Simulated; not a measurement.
# CdIn2O4: muon and muonium states

Wanted: stable muon positions in CdIn2O4, their energies and their couplings to electrons and nuclei. The muon is a hydrogen atom in the runs.

Program: an electronic-structure code. Level of theory: DFT, PBE, plane-wave PAW, PAW set soft_2, spin-polarised where the cell is neutral, scalar-relativistic. Results are calculated unless marked as measured.

In doubt: warnings of the run leave room for a lower electronic state (step 3), so energies may not be the lowest and differences between runs may mislead.

**1. Starting point**

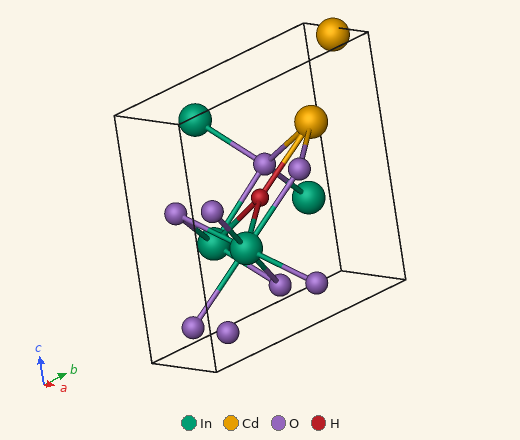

The starting structure, seen slightly off an axis (indium teal, cadmium orange, oxygen purple, hydrogen red). Bonds to atoms that aren't drawn are left out.

The cell holds 15 atoms: 4 In, 2 Cd, 8 O and 1 H. Cell: a = 6.481 Å, b = 6.481 Å, c = 6.481 Å, α = 60.0°, β = 120.0°, γ = 120.0°. It derives from CdIn2O4. Nearest the centre at fractional (0.270, 0.263, 0.274): H15 at 0.00 Å, O10 at 1.95 Å, O14 at 1.97 Å, O7 at 2.03 Å, O11 at 2.08 Å, In4 at 2.08 Å, In3 at 2.09 Å, Cd6 at 2.12 Å. The cell carries charge +1.

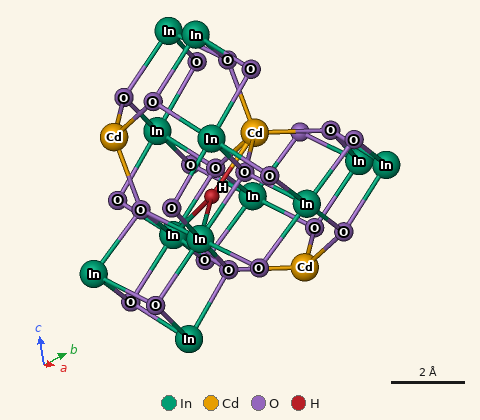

The atoms within 5 Å of the centre.

**2. Start at (0.270, 0.263, 0.274), cell charge +1**

The muon is put into a void, 1.95 Å from the nearest atom. The cell has one electron fewer, as for a bare positive muon.

input.yaml

```yaml
crystal:
  lattice:
    - [0.0, 4.583, 4.583]
    - [4.583, -4.583, 0.0]
    - [4.583, 0.0, -4.583]
  atoms:
    - { symbol: In, position: [0.875, 0.625, 0.125] }
    - { symbol: In, position: [0.875, 0.125, 0.625] }
    - { symbol: In, position: [0.875, 0.125, 0.125] }
    - { symbol: In, position: [0.375, 0.125, 0.125] }
    - { symbol: Cd, position: [0.25, 0.75, 0.75] }
    - { symbol: Cd, position: [0.5, 0.5, 0.5] }
    - { symbol: O, position: [0.115, 0.885, 0.345] }
    - { symbol: O, position: [0.635, 0.905, 0.365] }
    - { symbol: O, position: [0.655, 0.885, 0.885] }
    - { symbol: O, position: [0.635, 0.365, 0.365] }
    - { symbol: O, position: [0.115, 0.345, 0.885] }
    - { symbol: O, position: [0.635, 0.365, 0.905] }
    - { symbol: O, position: [0.115, 0.885, 0.885] }
    - { symbol: O, position: [0.095, 0.365, 0.365] }
    - { symbol: H, position: [0.26971, 0.26316, 0.27407] }
total_charge: 1
kpoints:
  mp_grid: { grid: [2, 2, 2] }
scf:
  lower_state_search: "off"
  occupations: { method: fermi_dirac, width: 0.02 }
hamiltonian:
  xc: pbe
output:
  efg:
    contact_densities: true
    quadrupole_moments_barn: { In: 0.772, O: -0.02558 }
  forces: true
# [... lines on directions and stored grids left out ...]
relax:
  f_tol: 0.03
  max_steps: 35
```

Launch:

```sh
$ dft run input.yaml --threads 2 --pin off --max-ram 5120MiB --backend cpu --events-out ev --progress --plain --runs-dir out
```

Numbers of over 12 decimals in the logs are rounded to 6 here.

Log:

```text
Cd, In: output.efg is read without spin–orbit coupling, which moves field gradients at and beside such atoms by some per cent and up to a factor of two; PAW files take it under magnetization.noncollinear and magnetization.spin_orbit
Engine: dft, aarch64-unknown-linux-gnu
Pseudopotentials: kind: paw
Pseudopotential: In, paw, valence charge 13, recommended cutoff 420 eV (normal), In.paw
Pseudopotential: Cd, paw, valence charge 20, recommended cutoff 420 eV (normal), Cd.paw
Pseudopotential: O, paw, valence charge 6, recommended cutoff 420 eV (normal), O.paw
Pseudopotential: H, paw, valence charge 1, recommended cutoff 420 eV (normal), H.paw
Functional definition: PBE
  parameter kappa = 0.804
  parameter beta = 0.066725
  exchange = pbe_x(kappa = kappa, mu = beta*pi^2/3)
  correlation = pbe_c(beta = beta)
Crystal: 15 atoms, lattice volume = 192.522 Å³
Basis set: ecut = 420 eV, 3719 PW (Γ), exchange–correlation on 90×90×90 points (8 copies of the dense FFT grid, shifted against one another)
Bands: 85, of which v1, the nominal top of the filled ones, is band 70 counted from 1 (69 counted from 0)
Symmetry: 1 space group operations
Space group: P1 (ITA 1), of the structure as read, at distance tolerance 5.8e-5 Å
k-points: 8
Non-local potential: In, projectors of the file, l = 0: 2, l = 1: 2, l = 2: 2, l = 3: 2
Non-local potential: Cd, projectors of the file, l = 0: 3, l = 1: 2, l = 2: 2, l = 3: 1
Non-local potential: O, projectors of the file, l = 0: 2, l = 1: 2, l = 2: 1
Non-local potential: H, projectors of the file, l = 0: 2, l = 1: 1
PAW form: soft (Blöchl's): semilocal exchange-correlation on the pseudo side does not see the compensation charge
PAW one-centre angular grid: In, 590 points (default); XC on 64 Gauss nodes
PAW one-centre angular grid: Cd, 590 points (default); XC on 64 Gauss nodes
PAW one-centre angular grid: O, 110 points (default); XC on 64 Gauss nodes
PAW one-centre angular grid: H, 110 points (default); XC on 64 Gauss nodes
Initial density: superposition of atomic densities (neutral atoms scaled as one to the charged cell's electrons: chi_scale 0, normalization atom), corrected by the library's trained network
Initial wavefunctions: pseudopotential atomic-orbital guess
Functional: x = pbe(κ = 0.804, μ = 0.219515), c = pbe(β = 0.066725)
SCF iter   1: F=—  HF=-43463.627363 eV  |F-HF|=—  |Δ(HF+E_count)|=         —  Δρ=3.30e-2  dr2=2.38e0  ethr=1.77e-3  ⟨swp⟩=6.0  Hψ=2550  notcnv=0  defer=3
preconditioner: auto → Resta (q_TF=auto, 2.587 Å⁻¹)  ε∞=4.8  [insulator: Δε(μ)=0.454 eV  Ē_g=15.287 eV  σ=0.020 eV  W_gap=1.00  n_scr=58 (ndim 8)  ℏωp=29.8 eV  f_vac=0.056  D(μ)=0.00/eV (n_scr^D=0)  ε∞_Penn≈4.8]
[...]
NSCF: frozen V_eff on 8 k-points
[...]
SCF converged after 8 iterations
Free energy (F): -43465.991303 eV
Harris-Foulkes:  -43465.991303 eV  (|F-HF|=3.49e-9)
Internal energy: -43465.991303 eV  (E = F + TS)
E sigma→0 (E₀):  -43465.991303 eV
Fermi energy:    9.345280 eV
[...]
--- Forces (eV/Å), atoms counted from 1 ---
  atom   1  In     0.02265442     0.00575352    -0.01677911
  atom   2  In     0.02051640    -0.01715280     0.00329777
  atom   3  In    -0.00039848     0.02399395     0.01829350
  atom   4  In     0.01678653    -0.02151099    -0.02281423
  atom   5  Cd    -0.01475478    -0.00251960    -0.00482833
  atom   6  Cd    -0.01043230     0.00263327     0.00873981
  atom   7  O     -0.02335672     0.00408452     0.00320893
  atom   8  O      0.01106971    -0.01381961     0.00491429
[...]
atom  12  O      0.01446978     0.00418863    -0.01246718
  atom  13  O      0.00143361    -0.00349920    -0.00154330
  atom  14  O     -0.00853733    -0.01348640    -0.01111833
  atom  15  H     -0.00047288     0.00248233     0.00032404
  max |Σ_I F_I| component: 2.89e-5 eV/Å
--- PAW observables at the nuclei: V_zz in 10²¹ V/m², potentials from the cell's mean, atoms counted from 1 ---
[...]
atom  14  O  V_zz =    +1.768439   η = 0.5348   by run symmetry: allowed   C_q = -1.0938 MHz
            electrostatic potential = -626.514536 V   contact ρ = 2157.928117 e/Å³
  atom  15  H  V_zz =    +3.766092   η = 0.0605   by run symmetry: allowed
            electrostatic potential = -43.536998 V   contact ρ = 2.974236 e/Å³
--- Band table (eV; the first three rows and the last of 8) ---
  k-point 0: bands = [... 66 lower, 8.6948, 8.7334, 8.7529, 8.7666, 9.8465, 13.8960, 14.1156, 14.4623, ... 11 higher]
  k-point 1: bands = [... 66 lower, 8.3313, 8.5805, 8.7869, 8.8188, 12.5214, 12.7083, 14.5502, 15.1880, ... 11 higher]
  k-point 2: bands = [... 66 lower, 8.3196, 8.5951, 8.7601, 8.8102, 12.5294, 12.7018, 14.7455, 14.9463, ... 11 higher]
  k-point 7: bands = [... 66 lower, 8.5096, 8.5332, 8.6259, 8.7947, 12.2986, 12.8080, 14.5973, 14.8904, ... 11 higher]
--- Relaxed structure (14 steps of the walk, 13 accepted, 0 SCFs on fresh bases) ---
  F+E_penalty+E_count = -43465.99130283 eV   max|allowed force component| = 2.750e-2 eV/Å
  atoms:
    - { symbol: In, position: [0.875367, 0.641200, 0.102259] }
    - { symbol: In, position: [0.866453, 0.126394, 0.611866] }
    - { symbol: In, position: [0.871329, 0.133483, 0.110052] }
    - { symbol: In, position: [0.360769, 0.128937, 0.088310] }
    - { symbol: Cd, position: [0.239172, 0.742666, 0.738322] }
    - { symbol: Cd, position: [0.476532, 0.540241, 0.498768] }
    - { symbol: O, position: [0.109697, 0.894737, 0.322278] }
    - { symbol: O, position: [0.631219, 0.934656, 0.338629] }
    - { symbol: O, position: [0.653741, 0.886779, 0.878530] }
    - { symbol: O, position: [0.576843, 0.326006, 0.387745] }
    - { symbol: O, position: [0.100781, 0.337196, 0.870449] }
    - { symbol: O, position: [0.634535, 0.376362, 0.903451] }
    - { symbol: O, position: [0.102552, 0.891468, 0.860984] }
    - { symbol: O, position: [0.068603, 0.374136, 0.347723] }
    - { symbol: H, position: [0.452115, 0.178900, 0.464704] }
```

Elapsed: 60 s, on 2 threads of Arm Neoverse V2, shared host; peak memory 0.64 GiB; 1.9 min of CPU time.

The steps of the relaxation:

| step | energy less that of the first step (eV) | largest force component (eV/Å) |
| --- | --- | --- |
| 1 | 0.0000 | 1.1751 |
| 2 | -0.5082 | 0.5280 |
| 3 | -0.7459 | 0.7894 |
| 4 | -1.1841 | 1.6522 |
| 5 | -2.0684 | 2.5694 |
| 6 | -1.9894 | 8.3846 |
| 7 | -2.6050 | 1.7803 |
| 8 | -2.8087 | 1.4389 |
| 9 | -2.9829 | 0.4226 |
| 10 | -3.0888 | 0.7927 |
| 11 | -3.1670 | 0.4646 |
| 12 | -3.1899 | 0.0815 |
| 13 | -3.1922 | 0.0313 |
| 14 | -3.1923 | 0.0275 |

Relaxation step 6 was tried and not accepted.

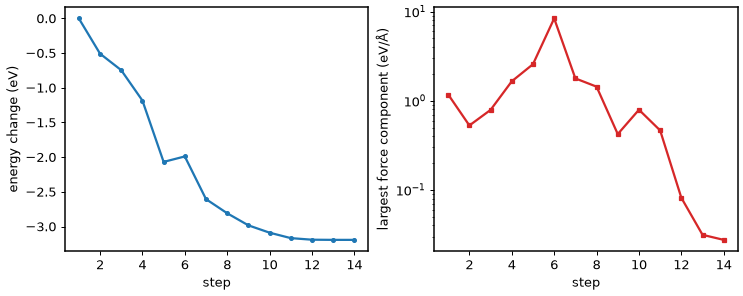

Energy and largest force along the relaxation.

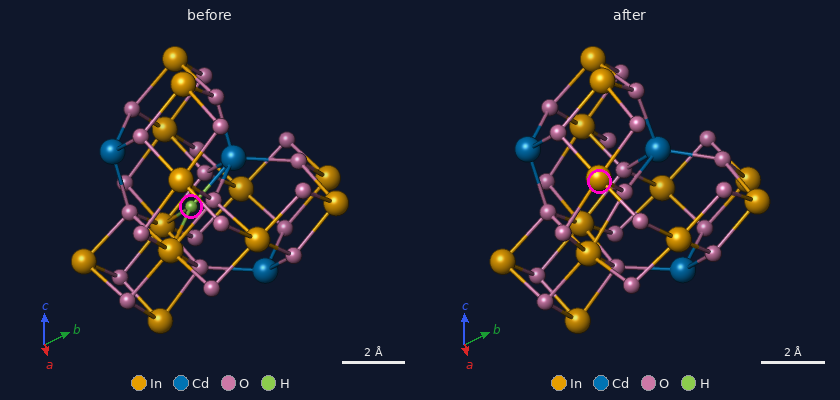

Before and after: the atoms that start within 5 Å of the centre. H15, which moves most, is ringed if it is among them. H lies hidden behind other atoms in this view.

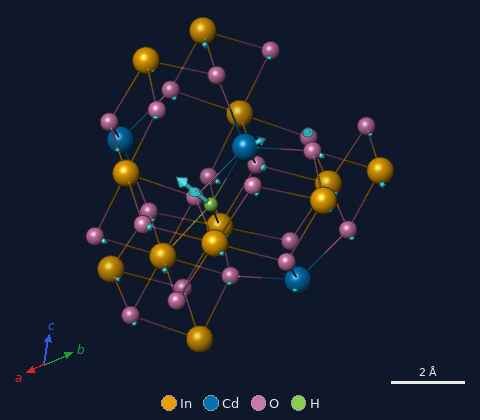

Displacements in the relaxation near the centre, scaled; the longest in the cell stands for 1.32 Å.

The atoms that moved most (Å):

| atom | dx | dy | dz | length |
| --- | --- | --- | --- | --- |
| H15 | 0.488 | 1.222 | -0.038 | 1.316 |
| O10 | -0.074 | -0.088 | -0.371 | 0.388 |
| Cd6 | 0.179 | -0.292 | -0.102 | 0.357 |
| In4 | -0.150 | -0.083 | 0.103 | 0.200 |
| O8 | 0.015 | -0.153 | 0.104 | 0.186 |
| O14 | -0.037 | -0.163 | -0.042 | 0.172 |
| In1 | -0.030 | -0.073 | 0.106 | 0.132 |
| O13 | -0.080 | -0.087 | 0.053 | 0.130 |

The relaxed structure:

```xyz
15
Lattice="0.0000 4.5830 4.5830 4.5830 -4.5830 0.0000 4.5830 0.0000 -4.5830" Properties=species:S:1:pos:R:3 pbc="T T T"
In    3.4073    1.0732    3.5432
In    3.3834    3.3917    1.1668
In    1.1161    3.3816    3.4889
In    0.9956    1.0625    1.2487
Cd    6.7874   -2.3075   -2.2876
Cd    4.7618   -0.2920   -0.1019
O     5.5776   -3.5978   -0.9743
O     5.8355   -1.3907    1.3409
O     8.0904   -1.0680   -1.0302
O     3.2711    1.1496    0.8666
O     5.5346   -1.0835   -3.5274
O     5.8654    1.1832   -1.2324
O     8.0315   -3.6156   -3.4759
O     3.3083   -1.4003   -1.2792
H     2.9496    1.2521   -0.0577
```

Nearest to the muon at the end: O 0.98 Å, O 2.18 Å, In 2.36 Å, Cd 2.38 Å, In 2.50 Å, O 2.53 Å. The second moment of the nuclear dipoles gives a zero-field width Δ of 0.248 μs⁻¹.

**3. Start at (0.270, 0.263, 0.274), neutral cell**

The muon is put into a void, 1.95 Å from the nearest atom. The cell keeps the electron, as for muonium.

Changes to input.yaml since step 2:

```diff
@@ -20,4 +20,5 @@
     - { symbol: O, position: [0.095, 0.365, 0.365] }
-    - { symbol: H, position: [0.26971, 0.26316, 0.27407] }
-total_charge: 1
+    - { symbol: H, position: [0.26971, 0.26316, 0.27407], spin: 0.8 }
+magnetization:
+  spin_polarized: true
 kpoints:
```

Log:

```text
[...]
Crystal: 15 atoms, lattice volume = 192.522 Å³
Basis set: ecut = 420 eV, 3719 PW (Γ), exchange–correlation on 90×90×90 points (8 copies of the dense FFT grid, shifted against one another)
Bands: 86, of which v1, the nominal top of the filled ones, is band 71 counted from 1 (70 counted from 0)
Symmetry: 1 space group operations
[...]
k-points: 8
[...]
Starting moments: Σ|m| = 0.8 μB on 1 of 15 sites
[...]
SCF iter   1: F=—  HF=-43455.557287 eV  |F-HF|=—  |Δ(HF+E_count)|=         —  Δρ=4.01e-2 (↑3.96e-2 ↓4.01e-2)  dr2=9.37e0  dr2_m=4.68e-2  M=0.750 μB ∫|m|=0.797 μB  β_m=0.30  ethr=3.10e-3  ⟨swp⟩=6.0  Hψ=4961  notcnv=0  defer=2
[...]
spin=Collinear: Kerker preconditioning applied to the charge; magnetization (m = ρ↑ − ρ↓) channel mixes plain (no charge-response kernel on spin).
[...]
--- Relaxed structure (13 steps of the walk, 13 accepted, 0 SCFs on fresh bases) ---
  F+E_penalty+E_count = -43453.41517216 eV   max|allowed force component| = 6.220e-3 eV/Å
  atoms:
    - { symbol: In, position: [0.867961, 0.634241, 0.101511] }
    - { symbol: In, position: [0.868030, 0.134262, 0.601634] }
    - { symbol: In, position: [0.867958, 0.134183, 0.101587] }
    - { symbol: In, position: [0.367959, 0.134193, 0.101593] }
    - { symbol: Cd, position: [0.244325, 0.763225, 0.725272] }
    - { symbol: Cd, position: [0.491628, 0.505075, 0.478030] }
    - { symbol: O, position: [0.102931, 0.895848, 0.309867] }
    - { symbol: O, position: [0.628311, 0.915143, 0.341341] }
    - { symbol: O, position: [0.659671, 0.895894, 0.866583] }
    - { symbol: O, position: [0.633059, 0.372615, 0.336512] }
    - { symbol: O, position: [0.107666, 0.353264, 0.861922] }
    - { symbol: O, position: [0.633015, 0.372591, 0.893293] }
    - { symbol: O, position: [0.102971, 0.895899, 0.866589] }
    - { symbol: O, position: [0.076224, 0.372607, 0.336510] }
    - { symbol: H, position: [0.368002, 0.134118, 0.601826] }
[key lines of the parts left out:]
SCF converged after 8 iterations
Magnetization: 0.5000 μB (70.7500 up, 70.2500 down)
Free energy (F): -43453.415172 eV
Fermi energy:    10.188622 eV
```

It took 5.5 min on 2 threads; peak memory 1.1 GiB; 11 min of CPU time.

Relaxation path:

| step | energy less that of the first step (eV) | largest force component (eV/Å) |
| --- | --- | --- |
| 1 | 0.0000 | 0.8315 |
| 2 | -0.2734 | 0.2280 |
| 3 | -0.3493 | 0.2182 |
| 4 | -0.3697 | 0.3591 |
| 5 | -0.4088 | 0.1686 |
| 6 | -0.4612 | 0.1946 |
| 7 | -0.5192 | 0.2560 |
| 8 | -0.5531 | 0.6330 |
| 9 | -0.6394 | 0.3885 |
| 10 | -0.7027 | 0.1159 |
| 11 | -0.7289 | 0.0695 |
| 12 | -0.7352 | 0.0104 |
| 13 | -0.7355 | 0.0062 |

The atoms that moved most (Å):

| atom | dx | dy | dz | length |
| --- | --- | --- | --- | --- |
| H15 | 0.911 | 1.042 | -1.052 | 1.738 |
| O7 | -0.111 | -0.105 | 0.106 | 0.186 |
| O10 | -0.096 | -0.044 | 0.122 | 0.161 |
| O14 | -0.096 | -0.121 | 0.045 | 0.161 |
| Cd5 | -0.053 | -0.087 | 0.087 | 0.134 |
| O8 | -0.062 | -0.077 | 0.078 | 0.126 |
| In1 | -0.065 | -0.075 | 0.075 | 0.125 |
| In3 | -0.065 | -0.074 | 0.075 | 0.124 |

The relaxed structure:

```xyz
15
Lattice="0.0000 4.5830 4.5830 4.5830 -4.5830 0.0000 4.5830 0.0000 -4.5830" Properties=species:S:1:pos:R:3 pbc="T T T"
In    3.3720    1.0711    3.5126
In    3.3726    3.3629    1.2209
In    1.0805    3.3629    3.5123
In    1.0806    1.0713    1.2208
Cd    6.8218   -2.3781   -2.2042
Cd    4.5056   -0.0616    0.0623
O     5.5258   -3.6339   -0.9484
O     5.7585   -1.3146    1.3152
O     8.0774   -1.0826   -0.9483
O     3.2499    1.1936    1.3591
O     5.5692   -1.1256   -3.4568
O     5.8016    1.1935   -1.1929
O     8.0775   -3.6340   -3.4997
O     3.2499   -1.3583   -1.1929
H     3.3728    1.0719   -1.0716
```

Nearest to the muon at the end: Cd 1.96 Å, Cd 1.96 Å, O 2.43 Å, O 2.43 Å, O 2.43 Å, O 2.44 Å. The cell's moment is 0.50 μB: the electron is only partly bound, so no coupling is read.

**4. Start at (0.131, 1.045, 0.196), cell charge +1**

The muon is put 1.00 Å from its nearest atom, a rough guess at a bonding site. The cell has one electron fewer, as for a bare positive muon.

Changes to input.yaml since step 3:

```diff
@@ -20,5 +20,4 @@
     - { symbol: O, position: [0.095, 0.365, 0.365] }
-    - { symbol: H, position: [0.26971, 0.26316, 0.27407], spin: 0.8 }
-magnetization:
-  spin_polarized: true
+    - { symbol: H, position: [0.13136, 1.04474, 0.19617] }
+total_charge: 1
 kpoints:
@@ -35,3 +34,2 @@
   forces: true
-# [... lines on directions and stored grids left out ...]
 relax:
```

Log:

```text
[...]
Crystal: 15 atoms, lattice volume = 192.522 Å³
Basis set: ecut = 420 eV, 3719 PW (Γ), exchange–correlation on 90×90×90 points (8 copies of the dense FFT grid, shifted against one another)
Bands: 85, of which v1, the nominal top of the filled ones, is band 70 counted from 1 (69 counted from 0)
Symmetry: 1 space group operations
[...]
k-points: 8
[...]
SCF iter   1: F=—  HF=-43463.602334 eV  |F-HF|=—  |Δ(HF+E_count)|=         —  Δρ=2.68e-2  dr2=1.20e0  ethr=1.77e-3  ⟨swp⟩=6.1  Hψ=2782  notcnv=0  defer=5
[...]
SCF iter   7: F=-43463.128515 eV  HF=-43463.128504 eV  |F-HF|=1.13e-5  |Δ(HF+E_count)|=   9.25e-6  Δρ=9.93e-5  dr2=1.67e-5  ethr=1.61e-8  ⟨swp⟩=3.2  Hψ=2771  notcnv=0
SCF 1 converged in 7 iterations: F = -43463.128515 eV  dr2 = 1.67e-5
[...]
electrostatic potential = -43.517928 V   contact ρ = 2.987620 e/Å³
--- Relaxed structure (12 steps of the walk, 11 accepted, 0 SCFs on fresh bases) ---
  F+E_penalty+E_count = -43465.99164998 eV   max|allowed force component| = 1.281e-2 eV/Å
  atoms:
    - { symbol: In, position: [0.853557, 0.612899, 0.095474] }
    - { symbol: In, position: [0.859766, 0.121575, 0.600264] }
    - { symbol: In, position: [0.855350, 0.126086, 0.095878] }
    - { symbol: In, position: [0.367110, 0.125254, 0.091045] }
    - { symbol: Cd, position: [0.252461, 0.713283, 0.792033] }
    - { symbol: Cd, position: [0.490558, 0.511459, 0.470565] }
    - { symbol: O, position: [0.147257, 0.926311, 0.365129] }
    - { symbol: O, position: [0.626767, 0.916778, 0.335765] }
    - { symbol: O, position: [0.659067, 0.879566, 0.878556] }
    - { symbol: O, position: [0.623378, 0.362733, 0.336454] }
    - { symbol: O, position: [0.095779, 0.318921, 0.871271] }
    - { symbol: O, position: [0.621695, 0.361581, 0.878460] }
    - { symbol: O, position: [0.096468, 0.878832, 0.876059] }
    - { symbol: O, position: [0.075288, 0.365330, 0.337805] }
    - { symbol: H, position: [0.256860, 1.074131, 0.421412] }
[key lines of the parts left out:]
SCF converged after 2 iterations
Free energy (F): -43465.991650 eV
Fermi energy:    9.346590 eV
```

Elapsed: 41 s, on 2 threads; peak memory 0.63 GiB; 78 s of CPU time.

Step by step:

| step | energy less that of the first step (eV) | largest force component (eV/Å) |
| --- | --- | --- |
| 1 | 0.0000 | 6.3986 |
| 2 | -1.4119 | 1.3669 |
| 3 | -1.7540 | 0.8726 |
| 4 | -2.0385 | 0.8139 |
| 5 | -2.2715 | 1.0565 |
| 6 | -2.5124 | 0.7741 |
| 7 | -2.7039 | 0.5511 |
| 8 | -2.8368 | 0.1766 |
| 9 | -2.8248 | 0.4146 |
| 10 | -2.8571 | 0.1379 |
| 11 | -2.8631 | 0.0130 |
| 12 | -2.8631 | 0.0128 |

Relaxation step 9 was tried and not accepted.

The atoms that moved most (Å):

| atom | dx | dy | dz | length |
| --- | --- | --- | --- | --- |
| H15 | 1.167 | 0.440 | -0.457 | 1.328 |
| O7 | 0.282 | -0.041 | 0.056 | 0.290 |
| Cd5 | 0.024 | 0.180 | -0.181 | 0.256 |
| In1 | -0.191 | -0.043 | 0.037 | 0.199 |
| In4 | -0.154 | -0.037 | 0.119 | 0.199 |
| O11 | -0.182 | 0.031 | -0.025 | 0.187 |
| O10 | -0.141 | -0.043 | 0.078 | 0.167 |
| In3 | -0.128 | -0.095 | 0.043 | 0.166 |

Nearest to the muon at the end: O 0.98 Å, O 2.30 Å, Cd 2.37 Å, In 2.41 Å, O 2.41 Å, In 2.45 Å. The second moment of the nuclear dipoles gives a zero-field width Δ of 0.246 μs⁻¹.

(Continued in part 2 of 2.)

[Logs are printed without paths, hosts, clocks, repeated set-up lines and the standing remarks that a program may print on its own settings, such as how far it seeks lower states.]

[Hosts, paths, dates, database ids (printed as entryN), source tags and the programs' standing remarks are cut or masked in the printed files.]
